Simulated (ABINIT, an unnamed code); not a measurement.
# RbCl (Fm-3m): zone-centre phonons, part 2 of 2

Wanted: the vibrations of RbCl (Fm-3m) at Γ, by two programs.

ABINIT 10.8.3; DFT LDA, scalar-relativistic, plane waves, PseudoDojo norm-conserving pseudopotentials.

So far. Step 5 (Zone-centre response): The acoustic modes at Γ come out as far as 0.4 cm⁻¹ from zero, where they should vanish, a small numerical error; the Born charges miss their sum rule by 9.5e-4 e, which is good. The relaxed cell has a = 6.378 Å (conventional setting).

The database entry behind the starting cell differs from later determinations by our own check (about 0.5 % short), so it need not match the best structure at ambient conditions.

## Step 6: Zone-centre analysis

anaddb reads the merged derivatives, imposes the acoustic sum rule and charge neutrality, and adds the LO-TO term along chosen directions.

Input file anaddb.abi:

```
ddb_filepath "gamma_DDB"
output_file "anaddb.abo"
outdata_prefix "anaddb"
asr 1
chneut 1
enunit 2
eivec 1
nph1l 1
qph1l 0.0 0.0 0.0 1.0
dieflag 1
nph2l 3
qph2l 
    1.0 0.0 0.0 0.0
    0.0 0.0 1.0 0.0
    1.0 1.0 1.0 0.0
```

Input file mrgddb.in:

```
gamma_DDB
merged
2
dfpt_gammao_DS2_DDB
gso_DDB
```

The run is started by

```sh
$ mrgddb < mrgddb.in > mrgddb.log
$ OMP_NUM_THREADS=1 anaddb anaddb.abi > anaddb.log
```

anaddb.abo, the main output file:

```text
[banners, grids, parts of the stress and lines that vanish by symmetry left out]
-outvars_anaddb: echo values of input variables ----------------------

 Flags :
[...]
Dielectric Tensor and Effective Charges
[...]
Effective charge tensors after
[...]
Phonon wavevector (reduced coordinates) :  0.00000  0.00000  0.00000
 Phonon energies in Hartree :
[...]
Phonon energies in meV     :
-  0.000000E+00  0.000000E+00  0.000000E+00  1.635560E+01  1.635560E+01
-  1.635560E+01
 Phonon frequencies in cm-1    :
-  0.000000E+00  0.000000E+00  0.000000E+00  1.319168E+02  1.319168E+02
-  1.319168E+02
 Phonon frequencies in Thz     :
-  0.000000E+00  0.000000E+00  0.000000E+00  3.954767E+00  3.954767E+00
-  3.954767E+00
 Phonon energies in Kelvin  :
-  0.000000E+00  0.000000E+00  0.000000E+00  1.897989E+02  1.897989E+02
-  1.897989E+02
[...]
-  1  0.00000000E+00  0.00000000E+00  2.12995298E-03
-     0.00000000E+00  0.00000000E+00  0.00000000E+00
-  2  0.00000000E+00  0.00000000E+00  2.12995239E-03
-     0.00000000E+00  0.00000000E+00  0.00000000E+00
[...]
-  1  0.00000000E+00  2.12995298E-03  0.00000000E+00
-     0.00000000E+00  0.00000000E+00  0.00000000E+00
-  2  0.00000000E+00  2.12995239E-03  0.00000000E+00
-     0.00000000E+00  0.00000000E+00  0.00000000E+00
[...]
-  1  2.12995299E-03  0.00000000E+00  0.00000000E+00
-     0.00000000E+00  0.00000000E+00  0.00000000E+00
-  2  2.12995239E-03  0.00000000E+00  0.00000000E+00
-     0.00000000E+00  0.00000000E+00  0.00000000E+00
[...]
-  1  0.00000000E+00  0.00000000E+00 -1.37180787E-03
-     0.00000000E+00  0.00000000E+00  0.00000000E+00
-  2  0.00000000E+00 -1.36252503E-07  3.30709463E-03
-     0.00000000E+00  0.00000000E+00  0.00000000E+00
[...]
-  1  0.00000000E+00  1.37180787E-03  0.00000000E+00
-     0.00000000E+00  0.00000000E+00  0.00000000E+00
-  2  0.00000000E+00 -3.30709463E-03 -1.36252592E-07
-     0.00000000E+00  0.00000000E+00  0.00000000E+00
[...]
-  1  1.37180788E-03  0.00000000E+00  0.00000000E+00
-     0.00000000E+00  0.00000000E+00  0.00000000E+00
-  2 -3.30709463E-03  0.00000000E+00  0.00000000E+00
-     0.00000000E+00  0.00000000E+00  0.00000000E+00
[...]
-     1         -0.000000     0.000000     0.000000     0.000000
-     2          0.000000     0.000000    -0.000000     0.000000
-     3          0.000000    -0.000000    -0.000000     0.000000
-     4          0.000003     0.000062    -1.513220     1.513220
-     5          0.000019     1.513220     0.000062     1.513220
-     6          1.513220    -0.000019     0.000003     1.513220
[...]
-   1     Real    0.0000E+00  0.0000E+00  0.0000E+00  0.0000E+00  0.0000E+00  0.0000E+00  0.0000E+00
[...]
-   2     Real    0.0000E+00  0.0000E+00  0.0000E+00  0.0000E+00  0.0000E+00  0.0000E+00  0.0000E+00
[...]
-   3     Real    0.0000E+00  0.0000E+00  0.0000E+00  0.0000E+00  0.0000E+00  0.0000E+00  0.0000E+00
[...]
-   4     Real    0.0000E+00  4.9825E-14  2.9353E-05  0.0000E+00 -6.2701E-11 -1.2093E-09  2.9353E-05
[...]
-   5     Real    0.0000E+00  2.9353E-05  4.9825E-14  3.6900E-10  1.5203E-14  1.2093E-09  2.9353E-05
[...]
-   6     Real    2.9353E-05  0.0000E+00  0.0000E+00 -3.6900E-10  6.2685E-11  0.0000E+00  2.9353E-05
[...]
Phonon at Gamma, with non-analyticity in the
[...]
Phonon energies in Hartree :
[...]
Phonon energies in meV     :
-  0.000000E+00  0.000000E+00  0.000000E+00  1.635560E+01  1.635560E+01
-  2.270015E+01
 Phonon frequencies in cm-1    :
-  0.000000E+00  0.000000E+00  0.000000E+00  1.319168E+02  1.319168E+02
-  1.830890E+02
 Phonon frequencies in Thz     :
-  0.000000E+00  0.000000E+00  0.000000E+00  3.954767E+00  3.954767E+00
-  5.488872E+00
 Phonon energies in Kelvin  :
-  0.000000E+00  0.000000E+00  0.000000E+00  1.897989E+02  1.897989E+02
-  2.634243E+02
[...]
-  1  0.00000000E+00  0.00000000E+00  2.12995298E-03
-     0.00000000E+00  0.00000000E+00  0.00000000E+00
-  2  0.00000000E+00  0.00000000E+00  2.12995239E-03
-     0.00000000E+00  0.00000000E+00  0.00000000E+00
[...]
Phonon at Gamma, with non-analyticity in the
[...]
Phonon energies in Hartree :
[...]
Phonon energies in meV     :
-  0.000000E+00  0.000000E+00  0.000000E+00  1.635560E+01  1.635560E+01
-  2.270015E+01
 Phonon frequencies in cm-1    :
-  0.000000E+00  0.000000E+00  0.000000E+00  1.319168E+02  1.319168E+02
-  1.830890E+02
 Phonon frequencies in Thz     :
-  0.000000E+00  0.000000E+00  0.000000E+00  3.954767E+00  3.954767E+00
-  5.488872E+00
 Phonon energies in Kelvin  :
-  0.000000E+00  0.000000E+00  0.000000E+00  1.897989E+02  1.897989E+02
-  2.634243E+02
[...]
Phonon at Gamma, with non-analyticity in the
[...]
Phonon energies in Hartree :
[...]
Phonon energies in meV     :
-  0.000000E+00  0.000000E+00  0.000000E+00  1.635560E+01  1.635560E+01
-  2.270015E+01
 Phonon frequencies in cm-1    :
-  0.000000E+00  0.000000E+00  0.000000E+00  1.319168E+02  1.319168E+02
-  1.830890E+02
 Phonon frequencies in Thz     :
-  0.000000E+00  0.000000E+00  0.000000E+00  3.954767E+00  3.954767E+00
-  5.488872E+00
 Phonon energies in Kelvin  :
-  0.000000E+00  0.000000E+00  0.000000E+00  1.897989E+02  1.897989E+02
-  2.634243E+02
[...]
-  1  3.61166099E-07 -2.12995268E-03 -1.02098239E-06
-     0.00000000E+00  0.00000000E+00  0.00000000E+00
-  2  3.61071132E-07 -2.12995219E-03 -1.02107697E-06
-     0.00000000E+00  0.00000000E+00  0.00000000E+00
[...]
-  1  2.12995291E-03  3.60981820E-07  2.68435133E-07
-     0.00000000E+00  0.00000000E+00  0.00000000E+00
-  2  2.12995241E-03  3.61076585E-07  2.68529924E-07
-     0.00000000E+00  0.00000000E+00  0.00000000E+00
[...]
-  1  1.52610363E-04  8.84663591E-04 -1.03727395E-03
-     0.00000000E+00  0.00000000E+00  0.00000000E+00
-  2 -3.67906410E-04 -2.13270842E-03  2.50061483E-03
-     0.00000000E+00  0.00000000E+00  0.00000000E+00
[...]
-  1  1.10963116E-03 -6.86980031E-04 -4.22651128E-04
-     0.00000000E+00  0.00000000E+00  0.00000000E+00
-  2 -2.67505043E-03  1.65614151E-03  1.01890892E-03
-     0.00000000E+00  0.00000000E+00  0.00000000E+00
[...]
Direction                     Dielectric constant
[...]
0.00000   0.00000   1.00000      4.85085281
   1.00000   1.00000   1.00000      4.85085281
-
```

Hardware: 1 thread of Intel Xeon at 2.70GHz, shared host.

Read from the output:

```yaml
mean_static_dielectric_constant: 4.851
highest_mode_moved_by_the_lo_to_term: 183.1 cm⁻¹
```

No LO-TO term; unit eigenvectors of the mass-weighted matrix, from anaddb's displacements. Modes at Γ, with each element's share of the kinetic energy:

```csv
mode,frequency (cm⁻¹),symmetry,Rb %,Cl %
1,0.0,acoustic,71,29
2,0.0,acoustic,71,29
3,0.0,acoustic,71,29
4,131.9,T1u,29,71
5,131.9,T1u,29,71
6,131.9,T1u,29,71
```

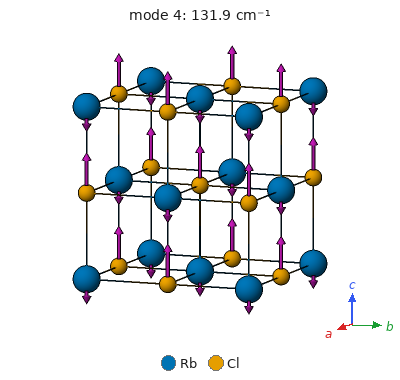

Displacement patterns of mode 4 at Γ; arrows are exaggerated. Some periodic images of atoms are drawn too.

Trace of the oscillator strength, degenerate modes summed. Lines of the infrared spectrum (strongest = 100):

```csv
position (cm⁻¹),lines merged,"IR intensity, relative"
132,3,100
```

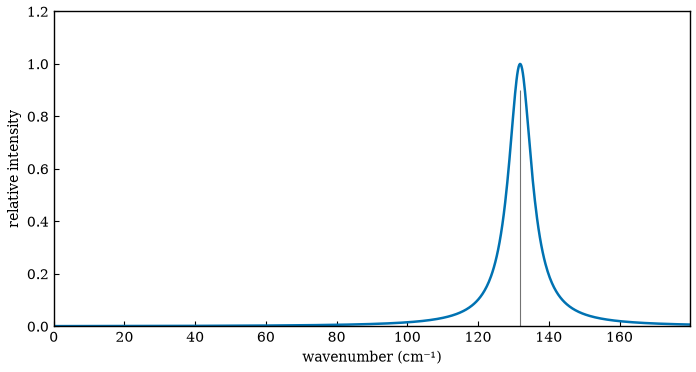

The infrared spectrum, broadened with Lorentzians of width 8 cm⁻¹; bars mark the lines.

Static dielectric tensor (ions relaxed, fixed cell):

```
4.85 0.00 0.00
0.00 4.85 0.00
0.00 0.00 4.85
```

The rule moves no optical mode by more than 0.1 cm⁻¹.

## Step 7: Cross-check with the unnamed code

The same cell, potentials and cutoff go through another code, on another k mesh. Its k mesh is centred on Γ.

This step: DFT LDA, scalar-relativistic, plane waves, PseudoDojo norm-conserving pseudopotentials (unnamed code).

Input file input.yaml:

```yaml
crystal:
  lattice:
    - [0.0, 3.1889781737, 3.1889781737]
    - [3.1889781737, 0.0, 3.1889781737]
    - [3.1889781737, 3.1889781737, 0.0]
  atoms:
    - { symbol: Rb, position: [0.0, 0.0, 0.0] }
    - { symbol: Cl, position: [0.5, 0.5, 0.5] }
kpoints:
  mp_grid: { grid: [6, 6, 6] }
hamiltonian:
  xc: lda
  pseudopotentials: { kind: nc, accuracy: standard }
scf:
  occupations: { method: fixed }
output:
  eigenvalues: true
basis:
  ecutwfc: 653.073
phonons:
  method: dfpt
  dielectric: true
  rigid_motions: translations
```

The run is started by

```sh
$ dft run input.yaml --threads 2 --pin off --max-ram 4096MiB --backend cpu --events-out ev --progress --plain --runs-dir out
```

The program printed:

```text
Warning: basis.ecutwfc = 653.073 eV is below the records' recommended 761.918815 eV, and the density's cutoff is lower with it unless basis.ecutrho_ratio is high enough to keep the records' density cutoff: compare with a run at a higher cutoff
Engine: dft, x86_64-unknown-linux-gnu
Pseudopotentials: kind: nc
Pseudopotential: Rb, nc, valence charge 9, recommended cutoff 571.439111 eV (normal), Rb.nc.paw (PseudoDojo's, or run here from an input of PseudoDojo's; its table is named by hamiltonian.pseudopotentials.accuracy)
Pseudopotential: Cl, nc, valence charge 7, recommended cutoff 761.918815 eV (normal), Cl.nc.paw (PseudoDojo's, or run here from an input of PseudoDojo's; its table is named by hamiltonian.pseudopotentials.accuracy)
Functional definition: SPW92
  exchange = slater_x
  correlation = pw_c
Crystal: 2 atoms, lattice volume = 64.861 Å³
Basis set: ecut = 653.073 eV, 2445 PW (Γ), exchange–correlation on 80×80×80 points (8 copies of the dense FFT grid, shifted against one another)
Bands: 12, of which v1, the nominal top of the filled ones, is band 8 counted from 1 (7 counted from 0)
Symmetry: 48 space group operations
k-points: 30 of 216 (irreducible under 8 space group operations, time reversal used)
Non-local potential: Rb, projectors of the file, l = 0: 2, l = 1: 2, l = 2: 2
Non-local potential: Cl, projectors of the file, l = 0: 2, l = 1: 2, l = 2: 2
Initial density: superposition of atomic densities (chi_scale 0.1, normalization cell, long waves kept (reshape's long-wave potential 0.00 eV rms))
Initial wavefunctions: pseudopotential atomic-orbital guess
Functional: x = slater, c = lda
SCF iter   1: F=—  HF=-1188.617316 eV  |F-HF|=—  |Δ(HF+E_count)|=         —  Δρ=4.04e-2  dr2=1.86e0  ethr=3.10e-3  ⟨swp⟩=5.2  Hψ=2115  notcnv=0  defer=32
preconditioner: auto → none  [insulator: Δε(μ)=3.696 eV  Ē_g=13.573 eV  n_scr=14 (ndim 8)  ℏωp=17.3 eV  f_vac=0.000  ε∞_Penn≈2.6]
SCF iter   2: F=—  HF=-1187.877760 eV  |F-HF|=—  |Δ(HF+E_count)|=   7.40e-1  Δρ=1.12e-2  dr2=1.28e-1  ethr=3.10e-3  ⟨swp⟩=3.0  Hψ=1053  notcnv=0  defer=40
SCF iter   3: F=—  HF=-1187.843309 eV  |F-HF|=—  |Δ(HF+E_count)|=   3.45e-2  Δρ=3.71e-3  dr2=1.17e-2  ethr=8.00e-4  ⟨swp⟩=2.0  Hψ=544  notcnv=0  defer=58
SCF iter   4: F=—  HF=-1187.842560 eV  |F-HF|=—  |Δ(HF+E_count)|=   7.49e-4  Δρ=1.00e-3  dr2=7.38e-4  ethr=7.30e-5  ⟨swp⟩=2.3  Hψ=647  notcnv=0  defer=58
SCF iter   5: F=—  HF=-1187.842706 eV  |F-HF|=—  |Δ(HF+E_count)|=   1.46e-4  Δρ=7.31e-5  dr2=3.40e-6  ethr=4.61e-6  ⟨swp⟩=2.8  Hψ=629  notcnv=0  defer=58
SCF iter   6: F=—  HF=-1187.842707 eV  |F-HF|=—  |Δ(HF+E_count)|=   1.56e-6  Δρ=1.03e-5  dr2=3.22e-8  ethr=2.13e-8  ⟨swp⟩=2.5  Hψ=585  notcnv=0  defer=45
SCF iter   7: F=—  HF=-1187.842708 eV  |F-HF|=—  |Δ(HF+E_count)|=   6.06e-8  Δρ=1.14e-6  dr2=7.88e-10  ethr=2.01e-10  ⟨swp⟩=2.8  Hψ=595  notcnv=0  defer=17
SCF iter   8: F=-1187.842708 eV  HF=-1187.842708 eV  |F-HF|=8.64e-12  |Δ(HF+E_count)|=  2.77e-10  Δρ=1.85e-7  dr2=1.27e-11  ethr=1.00e-12  ⟨swp⟩=10.7  Hψ=2853  notcnv=0
SCF 1 converged in 8 iterations: F = -1187.842708 eV  dr2 = 1.27e-11
NSCF: frozen V_eff on 2 k-points
DFPT response loops at Γ: preconditioner auto → none (the input reference at scf.mixing.eps_inf says where Resta's filter doesn't serve); β = 0.50; Broyden in place of MSR1
SCF converged after 8 iterations
Free energy (F): -1187.842708 eV
Harris-Foulkes:  -1187.842708 eV  (|F-HF|=8.64e-12)
Internal energy: -1187.842708 eV  (E = F + TS)
E sigma→0 (E₀):  -1187.842708 eV
Fermi energy:    1.445368 eV
--- Per-component energies (eV) ---
  E_band       = -97.419605
  E_kinetic    = 350.937390
  E_local      = -626.244594  (includes V_loc(G=0)·N_el)
  E_nonlocal   = 28.966733
  E_hartree    = 200.172264
  E_xc         = -313.837761
  E_vxc        = -251.423605  (∫ρ·V_xc dr)
  E_ewald      = -827.836739
  E_smearing   = -0.000000  (= −TS)
  E_closure    = 0.000000  (closes the sum)
  Σ components = -1187.842708   (vs F -1187.842708, Δ=0.00e0)
--- Band table (eV; the first three rows and the last of 30) ---
  k-point 0: bands = [... 4 lower, -6.2609, 1.4454, 1.4454, 1.4454, 6.2925, 9.1900, 9.1900, 9.1900]
  k-point 1: bands = [... 4 lower, -6.2470, 1.1131, 1.3240, 1.3240, 6.9989, 9.0006, 9.5731, 9.5731]
  k-point 2: bands = [... 4 lower, -6.2200, 0.5815, 1.0984, 1.0984, 8.4160, 9.0720, 10.6429, 10.6429]
  k-point 29: bands = [... 4 lower, -6.2805, 0.9913, 1.1566, 1.2637, 8.0025, 9.9027, 10.3769, 11.4472]
--- Phonons (Γ-DFPT): 2 representative perturbations + reference, on 30 of 216 k-points (Σ response iterations 6) ---
  k mesh reduced under 8 symmetry operations, with k and −k counted as one. Each operation leaves every solved perturbation unchanged. A smaller set is not considered because the run solves the response to a homogeneous field
  ASR residual: 4.682e-4 → 0.000e0 eV/Å²; symmetrization residual: 1.707e-6 eV/Å²
  ASR residual per site (eV/Å²): 3.34e-5 4.68e-4
  Γ frequencies (cm⁻¹): 0.00 0.00 0.00 131.90 131.90 131.90
  ε∞ (high-frequency dielectric tensor):
        2.519591    -0.000000    -0.000000
       -0.000000     2.519591    -0.000000
        0.000000     0.000000     2.519591
  ε⁰ (static dielectric tensor: ions relaxed, cell fixed):
        4.853175    -0.000000    -0.000000
       -0.000000     4.853175    -0.000000
        0.000000    -0.000000     4.853175
  ε⁰ − ε∞ (ionic part):
        2.333584    -0.000000     0.000000
       -0.000000     2.333584    -0.000000
        0.000000    -0.000000     2.333584
  softest optical mode at Γ: 131.90 cm⁻¹; the repairs (sum rule, projections) moved no ω² at Γ by more than (1.92 cm⁻¹)²
  Born effective charges Z* (e; rows j = field, columns β = displacement):
    site 0:
         1.15802   -0.00000    0.00000
         0.00000    1.15802    0.00000
         0.00000   -0.00000    1.15802
    site 1:
        -1.15802    0.00000    0.00000
         0.00000   -1.15802   -0.00000
         0.00000    0.00000   -1.15802
  Z* charge neutrality: 9.123e-6 e pre-enforcement
  k-mesh period / interband length: 27.1 Å / 1.26 Å = 21.48 at k = (0.0000, 0.0000, 0.0000), direct gap 4.847 eV — 14 or more, which is no proof of convergence
  optical modes at Γ without the LO–TO term, one row a degenerate level:
      ω (cm⁻¹)  modes    IR ((D/Å)²/amu)
        131.90      3             3.7042
  optical modes at Γ + LO–TO along q̂ = [1.0000, 0.0000, 0.0000]:
      ω (cm⁻¹)  modes    IR ((D/Å)²/amu)
        131.90      2             2.4694
        183.07      1             1.2347
  optical modes at Γ + LO–TO along q̂ = [0.0000, 1.0000, 0.0000]:
      ω (cm⁻¹)  modes    IR ((D/Å)²/amu)
        131.90      2             2.4694
        183.07      1             1.2347
  optical modes at Γ + LO–TO along q̂ = [0.0000, 0.0000, 1.0000]:
      ω (cm⁻¹)  modes    IR ((D/Å)²/amu)
        131.90      2             2.4694
        183.07      1             1.2347
```

Elapsed: 17 s, on 2 threads; peak memory 0.46 GiB.

Numbers from this step:

```yaml
sum_rule_residual_before_enforcement: 4.68e-4 eV/Å²
miss_of_the_charge_sum_rule: 9.12e-6 e
mean_high_frequency_dielectric_constant: 2.520
mean_static_dielectric_constant: 4.853
```

Transverse modes. Infrared lines, with heights relative to the strongest:

```csv
position (cm⁻¹),label,"IR intensity ((D/Å)²/amu), degenerate modes summed, relative"
132,T1u,100
```

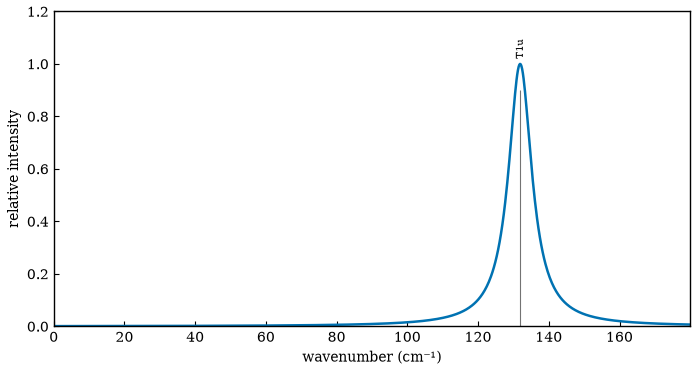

The infrared spectrum, broadened with Lorentzians of width 8 cm⁻¹; bars mark the lines.

## Step 8: Side by side: ABINIT PseudoDojo and the unnamed code, PseudoDojo

Numbers from this step:

```
root-mean-square difference : 0.02 cm⁻¹
largest difference          : 0.02 cm⁻¹
```

Frequencies side by side, by row:

```csv
q (reciprocal lattice),mode,ABINIT PseudoDojo (cm⁻¹),"unnamed code, PseudoDojo (cm⁻¹)"
0 0 0,1,0,0
0 0 0,2,0,0
0 0 0,3,0,0
0 0 0,4,131.9,131.9
0 0 0,5,131.9,131.9
0 0 0,6,131.9,131.9
```

The two runs side by side. Further quantities:

```csv
quantity,ABINIT PseudoDojo,"unnamed code, PseudoDojo"
mean ε∞,2.518,2.52
"largest Born charge in size (e; the first before, the second after the charge sum rule)",1.158,1.158
summed IR intensity ((D/Å)²/amu),3.704,3.704
```

At the zone centre the largest difference (acoustic modes at Γ apart) is 0.02 % of the highest mode.

## Step 9: Results

```yaml
space_group_after_relaxation: Fm-3m
volume_per_atom: 32.4 Å³
highest_optical_zone_centre_mode_no_lo_to_term: 131.9 cm⁻¹
highest_mode_moved_by_the_lo_to_term: 183.1 cm⁻¹
mean_high_frequency_dielectric_constant: 2.52
largest_born_charge_in_size_third_of_the_trace: 1.16 e
mean_static_dielectric_constant: 4.85
imaginary_optical_modes_at_the_zone_centre_no_q_mesh_in_this_session: none
largest_difference_from_dft_pseudodojo: 0.02 cm⁻¹
```

In words: At the LDA level the optical modes of RbCl (Fm-3m) at the zone centre (no LO-TO term) lie at 132 cm⁻¹. Along the directions run, the highest mode that the macroscopic field moves lies at 183 cm⁻¹. Lattice motion raises the mean dielectric constant from 2.518 to 4.851. The Born charge of Rb is 1.158 e against a formal charge of +1, somewhat above it. The Lyddane-Sachs-Teller relation holds: (ωLO/ωTO)² is 1.93 and ε₀/ε∞ is 1.93. ABINIT PseudoDojo and the unnamed code, PseudoDojo agree to 0.02 cm⁻¹ (0.02 % of the highest mode compared) on all solved modes but the acoustic ones at Γ, without the LO-TO term. These are harmonic frequencies at zero temperature: anharmonic shifts and linewidths and thermal expansion are left out. The unnamed code warns that the cutoff lies 14 % under the one recommended for these files; agreement at one cutoff is not convergence.

[Host names and launcher messages were left out of these logs when they were recorded.]

[Logs are printed without paths, hosts, clocks, repeated set-up lines and the standing remarks that a program may print on its own settings, such as how far it seeks lower states.]

[Hosts, paths, dates, database ids (printed as entryN), source tags and the programs' standing remarks are cut or masked in the printed files.]
